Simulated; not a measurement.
## SnPt$_{3}$: geometry relaxation (part 1 of 2)

System: SnPt$_{3}$ (Pm-3m, 4 atoms in the cell).
Method: DFT PBE, scalar-relativistic, plane waves, PAW, no spin polarisation.

The structure was made by swapping elements on the sites of another compound; it need not be a known phase. It belongs to a series of runs on one base structure; here: Ni -> Pt on all its sites, cell and atoms relaxed. Figures and captions count atoms from 1; the log counts them from 0 in places.

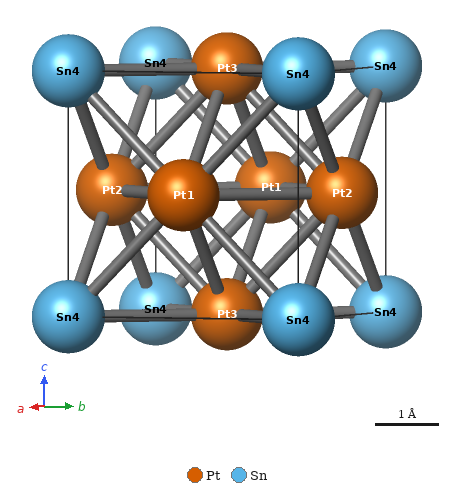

The structure as given in the input (ball-and-stick view of the cell of the calculation, seen at an oblique angle; atoms are numbered from 1 in the order of the input). Near neighbours in the crystal (not all of them lie inside the picture): Pt has 8 Pt at 2.76 Å and 4 Sn at 2.76 Å; Sn has 12 Pt at 2.76 Å.

**Key numbers**

| quantity | value |
| --- | --- |
| outcome | converged |
| space group (tolerance 0.01 Å) | Pm-3m (221) |
| electrons treated | 68 |
| free energy | −43594.7363 eV |
| Fermi energy | 20.556 eV |
| gap on the k-point mesh | none (metallic) |
| pressure | 0.06 GPa |
| final volume | 66.95 Å³ |
| largest force (length of the vector) at the end | under 0.001 eV/Å |
| final cell | a = 4.061 Å, b = 4.061 Å, c = 4.061 Å, α = 90.00°, β = 90.00°, γ = 90.00° |
| hardware | 1 thread of Arm Neoverse V2, 112 GiB of memory available, shared host |
| wall time | 15 s |
| peak memory | 0.35 GiB |

**Remarks**

Spin–orbit coupling is left out, which matters for Pt.

**Input file**
```yaml
crystal:
  lattice:
    - [3.909934073, 0.0, 0.0]
    - [0.0, 3.909934073, 0.0]
    - [0.0, 0.0, 3.909934073]
  atoms:
    - { symbol: Pt, position: [0.0, 0.5, 0.5] }
    - { symbol: Pt, position: [0.5, 0.0, 0.5] }
    - { symbol: Pt, position: [0.5, 0.5, 0.0] }
    - { symbol: Sn, position: [0.0, 0.0, 0.0] }
basis:
  ecutwfc: 420
kpoints:
  mp_grid: { grid: [6, 6, 6] }
hamiltonian:
  xc: pbe
scf:
  occupations: { method: gaussian, width: 0.1 }
output:
  forces: true
  stress: true
  eigenvalues: true
relax:
  adjacent_minimum: "off"
  f_tol: 0.05
  max_steps: 60
  cell: { stress_tol: 0.5 }
```

Launched with:
```bash
dft run input.yaml --threads 1 --pin off --max-ram 2560MiB --backend cpu --events-out ev --progress --plain --runs-dir out
```

**What the program printed**
```
Engine: dft, aarch64-unknown-linux-gnu
Pseudopotentials: kind: paw
Pseudopotential: Pt, paw, valence charge 18, recommended cutoff 420 eV (normal), Pt.paw
Pseudopotential: Sn, paw, valence charge 14, recommended cutoff 420 eV (normal), Sn.paw
Functional definition: PBE
  parameter kappa = 0.804
  parameter beta = 0.06672455060314922
  exchange = pbe_x(kappa = kappa, mu = beta*pi^2/3)
  correlation = pbe_c(beta = beta)
Crystal: 4 atoms, lattice volume = 59.773 Å³
Basis set: ecut = 420 eV, 1189 PW (Γ), exchange–correlation on 54×54×54 points (8 copies of the dense FFT grid, shifted against one another)
Bands: 41, of which v1, the nominal top of the filled ones, is band 34 counted from 1 (33 counted from 0)
Symmetry: 48 space group operations
Space group: Pm-3m (ITA 221), of the structure as read, at distance tolerance 3.9e-5 Å
k-points: 20 of 216
Non-local potential: Pt, projectors of the file, l = 0: 3, l = 1: 2, l = 2: 2, l = 3: 1
Non-local potential: Sn, projectors of the file, l = 0: 2, l = 1: 2, l = 2: 2, l = 3: 2
PAW form: soft (Blöchl's): semilocal exchange-correlation on the pseudo side does not see the compensation charge
PAW one-centre angular grid: Pt, 590 points (default); XC on 64 Gauss nodes
PAW one-centre angular grid: Sn, 590 points (default); XC on 64 Gauss nodes
Initial density: superposition of atomic densities (neutral atoms: chi_scale 0, normalization atom), corrected by the library's trained network
Initial wavefunctions: pseudopotential atomic-orbital guess
Functional: x = pbe(κ = 0.804, μ = 0.2195149727645171), c = pbe(β = 0.06672455060314922)
SCF iter   1: F=—  HF=-43594.126526 eV  |F-HF|=—  |Δ(HF+E_count)|=         —  Δρ=4.30e-3  dr2=7.66e-3  ethr=1.77e-3  ⟨swp⟩=6.2  Hψ=3118  notcnv=0  defer=2
preconditioner: auto → Resta (q_TF=auto, 2.788 Å⁻¹)  ε∞=6.6  [insulator: Δε(μ)=0.171 eV  Ē_g=13.499 eV  σ=0.100 eV  W_gap=0.76  n_scr=26 (ndim 8)  ℏωp=31.9 eV  f_vac=0.000  D(μ)=0.80/eV (n_scr^D=0)  ε∞_Penn≈6.6]
SCF iter   2: F=—  HF=-43594.126733 eV  |F-HF|=—  |Δ(HF+E_count)|=   2.06e-4  Δρ=2.38e-3  dr2=2.60e-3  ethr=1.13e-5  ⟨swp⟩=2.0  Hψ=1105  notcnv=0  defer=2
SCF iter   3: F=—  HF=-43594.126583 eV  |F-HF|=—  |Δ(HF+E_count)|=   1.50e-4  Δρ=2.34e-4  dr2=6.09e-5  ethr=3.82e-6  ⟨swp⟩=2.0  Hψ=1051  notcnv=0  defer=2
SCF iter   4: F=—  HF=-43594.126569 eV  |F-HF|=—  |Δ(HF+E_count)|=   1.41e-5  Δρ=6.98e-5  dr2=1.79e-6  ethr=8.96e-8  ⟨swp⟩=2.0  Hψ=1087  notcnv=0  defer=2
iter 5 did not close the SCF: its close was put off for the readings that it lacked (scf_convergence_deferred on its scf_iter line)
SCF iter   5: F=-43594.126568 eV  HF=-43594.126568 eV  |F-HF|=8.22e-9  |Δ(HF+E_count)|=   6.10e-7  Δρ=8.60e-6  dr2=3.21e-8  ethr=2.64e-9  ⟨swp⟩=2.0  Hψ=1172  notcnv=0  defer=2
SCF iter   6: F=-43594.126568 eV  HF=-43594.126568 eV  |F-HF|=6.62e-10  |Δ(HF+E_count)|=   2.51e-9  Δρ=1.50e-6  dr2=1.18e-9  ethr=4.72e-11  ⟨swp⟩=6.3  Hψ=3361  notcnv=0
SCF 1 converged in 6 iterations: F = -43594.126568 eV  dr2 = 1.18e-9
  greatest PAW one-centre occupation: 1.000 electrons in one spin orbital (limit 2), on the Pt atom at site 0 (counted from 0), in its partial waves of l = 0
relax step   1: F+E_penalty+E_count = -43594.12656791 eV  Δ(F+E_penalty+E_count) = +0.000e0 eV  max|allowed force component| = 5.910e-29 eV/Å  Δτ_max = 0.0000 Å  P = +30.608 GPa  Ω = 59.773 Å³  (6 SCF iters, dr2 threshold 1.00e-7 eV, accepted)
Crystal: 4 atoms, lattice volume = 68.948 Å³
Basis set: ecut = 420 eV, 1357 PW (Γ), exchange–correlation on 54×54×54 points (8 copies of the dense FFT grid, shifted against one another)
Initial density: handed on by an earlier stage of this run
Initial wavefunctions: those handed on with the density
iter 1 solved again at ethr=1.75e-4 eV; its pass at ethr=3.10e-3 eV (dr2=1.19e-1 eV) is discarded
SCF iter   1: F=—  HF=-43594.722116 eV  |F-HF|=—  |Δ(HF+E_count)|=         —  Δρ=1.16e-2  dr2=1.20e-1  ethr=1.75e-4  ⟨swp⟩=1.2  Hψ=4325  notcnv=0
preconditioner: auto → Kerker (q_TF=auto, 2.722 Å⁻¹)  [metal: Δε(μ)=0.059 eV  Ē_g=12.244 eV  σ=0.100 eV  W_gap=0.32  n_scr=26 (ndim 8)  ℏωp=29.7 eV  f_vac=0.000  D(μ)=1.44/eV (n_scr^D=6)]
SCF iter   2: F=—  HF=-43594.704305 eV  |F-HF|=—  |Δ(HF+E_count)|=   1.78e-2  Δρ=6.58e-3  dr2=3.86e-2  ethr=1.75e-4  ⟨swp⟩=1.0  Hψ=820  notcnv=0
SCF iter   3: F=—  HF=-43594.696855 eV  |F-HF|=—  |Δ(HF+E_count)|=   7.45e-3  Δρ=1.04e-3  dr2=1.08e-3  ethr=5.68e-5  ⟨swp⟩=2.0  Hψ=1046  notcnv=0
SCF iter   4: F=—  HF=-43594.696640 eV  |F-HF|=—  |Δ(HF+E_count)|=   2.15e-4  Δρ=2.70e-4  dr2=8.80e-5  ethr=1.59e-6  ⟨swp⟩=2.5  Hψ=1341  notcnv=0
SCF iter   5: F=—  HF=-43594.696628 eV  |F-HF|=—  |Δ(HF+E_count)|=   1.17e-5  Δρ=1.11e-4  dr2=1.56e-5  ethr=1.29e-7  ⟨swp⟩=2.0  Hψ=1007  notcnv=0
SCF iter   6: F=—  HF=-43594.696624 eV  |F-HF|=—  |Δ(HF+E_count)|=   3.93e-6  Δρ=3.10e-5  dr2=6.69e-7  ethr=2.29e-8  ⟨swp⟩=2.0  Hψ=1094  notcnv=0
SCF iter   7: F=-43594.696624 eV  HF=-43594.696624 eV  |F-HF|=3.57e-9  |Δ(HF+E_count)|=   5.76e-9  Δρ=6.51e-6  dr2=2.91e-8  ethr=5.88e-10  ⟨swp⟩=6.0  Hψ=3215  notcnv=0
SCF 2 converged in 7 iterations: F = -43594.696624 eV  dr2 = 2.91e-8
  greatest PAW one-centre occupation: 1.000 electrons in one spin orbital (limit 2), on the Pt atom at site 2 (counted from 0), in its partial waves of l = 0
relax step   2: F+E_penalty+E_count = -43594.69662426 eV  Δ(F+E_penalty+E_count) = -5.701e-1 eV  max|allowed force component| = 5.391e-30 eV/Å  Δτ_max = 0.0000 Å  P = -5.313 GPa  Ω = 68.948 Å³  energy of the carried Pulay correction = -7.188e-3 eV  (7 SCF iters, dr2 threshold 4.00e-7 eV, accepted)
Crystal: 4 atoms, lattice volume = 67.418 Å³
iter 1 solved again at ethr=5.70e-6 eV; its pass at ethr=3.10e-3 eV (dr2=3.87e-3 eV) is discarded
SCF iter   1: F=—  HF=-43594.730362 eV  |F-HF|=—  |Δ(HF+E_count)|=         —  Δρ=1.95e-3  dr2=3.24e-3  ethr=5.70e-6  ⟨swp⟩=1.1  Hψ=3526  notcnv=0
preconditioner: auto → Resta (q_TF=auto, 2.732 Å⁻¹)  ε∞=6.8  [insulator: Δε(μ)=0.112 eV  Ē_g=12.444 eV  σ=0.100 eV  W_gap=0.57  n_scr=26 (ndim 8)  ℏωp=30.0 eV  f_vac=0.000  D(μ)=1.17/eV (n_scr^D=6)  ε∞_Penn≈6.8]
SCF iter   2: F=—  HF=-43594.729764 eV  |F-HF|=—  |Δ(HF+E_count)|=   5.98e-4  Δρ=9.82e-4  dr2=7.40e-4  ethr=4.77e-6  ⟨swp⟩=1.1  Hψ=821  notcnv=0
SCF iter   3: F=—  HF=-43594.729618 eV  |F-HF|=—  |Δ(HF+E_count)|=   1.46e-4  Δρ=1.61e-4  dr2=1.00e-5  ethr=1.09e-6  ⟨swp⟩=2.0  Hψ=1072  notcnv=0
SCF iter   4: F=—  HF=-43594.729633 eV  |F-HF|=—  |Δ(HF+E_count)|=   1.50e-5  Δρ=2.39e-5  dr2=2.98e-7  ethr=1.48e-8  ⟨swp⟩=3.0  Hψ=1601  notcnv=0
iter 5 did not close the SCF: its close was put off for the readings that it lacked (scf_convergence_deferred on its scf_iter line)
SCF iter   5: F=-43594.729633 eV  HF=-43594.729633 eV  |F-HF|=9.81e-9  |Δ(HF+E_count)|=   1.03e-8  Δρ=8.37e-6  dr2=2.44e-8  ethr=4.38e-10  ⟨swp⟩=2.0  Hψ=1253  notcnv=0
SCF iter   6: F=-43594.729633 eV  HF=-43594.729633 eV  |F-HF|=4.58e-10  |Δ(HF+E_count)|=   1.41e-8  Δρ=1.60e-6  dr2=1.50e-9  ethr=3.58e-11  ⟨swp⟩=2.0  Hψ=2413  notcnv=0
SCF 3 converged in 6 iterations: F = -43594.729633 eV  dr2 = 1.50e-9
relax step   3: F+E_penalty+E_count = -43594.72963297 eV  Δ(F+E_penalty+E_count) = -3.301e-2 eV  max|allowed force component| = 1.642e-29 eV/Å  Δτ_max = 0.0000 Å  P = -1.266 GPa  Ω = 67.418 Å³  energy of the carried Pulay correction = -6.061e-3 eV  (6 SCF iters, dr2 threshold 4.00e-7 eV, accepted)
Crystal: 4 atoms, lattice volume = 66.954 Å³
iter 1 solved again at ethr=3.92e-7 eV; its pass at ethr=3.10e-3 eV (dr2=2.67e-4 eV) is discarded
SCF iter   1: F=—  HF=-43594.731760 eV  |F-HF|=—  |Δ(HF+E_count)|=         —  Δρ=5.94e-4  dr2=2.96e-4  ethr=3.92e-7  ⟨swp⟩=2.0  Hψ=3532  notcnv=0
preconditioner: auto → Resta (q_TF=auto, 2.735 Å⁻¹)  ε∞=6.8  [insulator: Δε(μ)=0.112 eV  Ē_g=12.500 eV  σ=0.100 eV  W_gap=0.57  n_scr=26 (ndim 8)  ℏωp=30.1 eV  f_vac=0.000  D(μ)=1.16/eV (n_scr^D=6)  ε∞_Penn≈6.8]
SCF iter   2: F=—  HF=-43594.731723 eV  |F-HF|=—  |Δ(HF+E_count)|=   3.76e-5  Δρ=2.97e-4  dr2=6.59e-5  ethr=3.92e-7  ⟨swp⟩=1.1  Hψ=822  notcnv=0
SCF iter   3: F=—  HF=-43594.731709 eV  |F-HF|=—  |Δ(HF+E_count)|=   1.34e-5  Δρ=5.07e-5  dr2=1.28e-6  ethr=9.69e-8  ⟨swp⟩=2.0  Hψ=1038  notcnv=0
iter 4 did not close the SCF: its close was put off for the readings that it lacked (scf_convergence_deferred on its scf_iter line)
SCF iter   4: F=-43594.731709 eV  HF=-43594.731709 eV  |F-HF|=5.81e-9  |Δ(HF+E_count)|=   8.21e-8  Δρ=7.39e-6  dr2=1.71e-8  ethr=1.88e-9  ⟨swp⟩=2.2  Hψ=1231  notcnv=0
iter 5 did not close the SCF: its close was put off for the readings that it lacked (scf_convergence_deferred on its scf_iter line)
SCF iter   5: F=-43594.731709 eV  HF=-43594.731709 eV  |F-HF|=9.09e-10  |Δ(HF+E_count)|=   8.30e-9  Δρ=2.82e-6  dr2=2.67e-9  ethr=2.52e-11  ⟨swp⟩=2.3  Hψ=1298  notcnv=0
SCF iter   6: F=-43594.731709 eV  HF=-43594.731709 eV  |F-HF|=2.18e-11  |Δ(HF+E_count)|=   1.41e-9  Δρ=3.58e-7  dr2=6.81e-11  ethr=3.93e-12  ⟨swp⟩=1.1  Hψ=2119  notcnv=0
SCF 4 converged in 6 iterations: F = -43594.731709 eV  dr2 = 6.81e-11
relax step   4: F+E_penalty+E_count = -43594.73170922 eV  Δ(F+E_penalty+E_count) = -2.076e-3 eV  max|allowed force component| = 1.834e-29 eV/Å  Δτ_max = 0.0000 Å  P = +0.084 GPa  Ω = 66.954 Å³  energy of the carried Pulay correction = -5.714e-3 eV  (6 SCF iters, dr2 threshold 4.00e-7 eV, accepted)
Basis set: ecut = 420 eV, 1357 PW (Γ), exchange–correlation on 60×60×60 points (8 copies of the dense FFT grid, shifted against one another)
Initial wavefunctions: pseudopotential atomic-orbital guess (no wavefunctions were taken with the density)
iter 1 solved again at ethr=3.01e-8 eV; its pass at ethr=3.10e-3 eV (dr2=2.05e-5 eV) is discarded
SCF iter   1: F=—  HF=-43594.736156 eV  |F-HF|=—  |Δ(HF+E_count)|=         —  Δρ=3.34e-4  dr2=5.86e-6  ethr=3.01e-8  ⟨swp⟩=4.0  Hψ=5321  notcnv=0
preconditioner: auto → Resta (q_TF=auto, 2.735 Å⁻¹)  ε∞=6.8  [insulator: Δε(μ)=0.110 eV  Ē_g=12.499 eV  σ=0.100 eV  W_gap=0.56  n_scr=26 (ndim 8)  ℏωp=30.1 eV  f_vac=0.000  D(μ)=1.17/eV (n_scr^D=6)  ε∞_Penn≈6.8]
SCF iter   2: F=—  HF=-43594.736257 eV  |F-HF|=—  |Δ(HF+E_count)|=   1.00e-4  Δρ=1.70e-4  dr2=1.47e-6  ethr=8.61e-9  ⟨swp⟩=2.0  Hψ=920  notcnv=0
SCF iter   3: F=—  HF=-43594.736291 eV  |F-HF|=—  |Δ(HF+E_count)|=   3.40e-5  Δρ=1.66e-5  dr2=2.75e-8  ethr=2.17e-9  ⟨swp⟩=2.1  Hψ=1304  notcnv=0
iter 4 did not close the SCF: its close was put off for the readings that it lacked (scf_convergence_deferred on its scf_iter line)
SCF iter   4: F=-43594.736291 eV  HF=-43594.736291 eV  |F-HF|=9.09e-10  |Δ(HF+E_count)|=   2.48e-7  Δρ=2.03e-6  dr2=1.20e-9  ethr=4.05e-11  ⟨swp⟩=2.2  Hψ=1187  notcnv=0
iter 5 did not close the SCF: its close was put off for the readings that it lacked (scf_convergence_deferred on its scf_iter line)
SCF iter   5: F=-43594.736291 eV  HF=-43594.736291 eV  |F-HF|=1.46e-11  |Δ(HF+E_count)|=  9.60e-10  Δρ=2.16e-7  dr2=1.92e-11  ethr=1.77e-12  ⟨swp⟩=2.0  Hψ=1151  notcnv=0
SCF iter   6: F=-43594.736291 eV  HF=-43594.736291 eV  |F-HF|=2.18e-11  |Δ(HF+E_count)|=  2.18e-11  Δρ=5.58e-8  dr2=1.57e-12  ethr=1.00e-12  ⟨swp⟩=1.9  Hψ=1864  notcnv=0
SCF 5 converged in 6 iterations: F = -43594.736291 eV  dr2 = 1.57e-12
  greatest PAW one-centre occupation: 1.000 electrons in one spin orbital (limit 2), on the Pt atom at site 1 (counted from 0), in its partial waves of l = 0
relax step   5: F+E_penalty+E_count = -43594.73629089 eV  Δ(F+E_penalty+E_count) = -4.582e-3 eV  max|allowed force component| = 1.943e-29 eV/Å  Δτ_max = 0.0000 Å  P = +0.056 GPa  Ω = 66.954 Å³  stress off target by 5.57e-2 GPa  SCF on the basis re-selected at this cell (its energy is not comparable with the rows above)  (6 SCF iters)
```
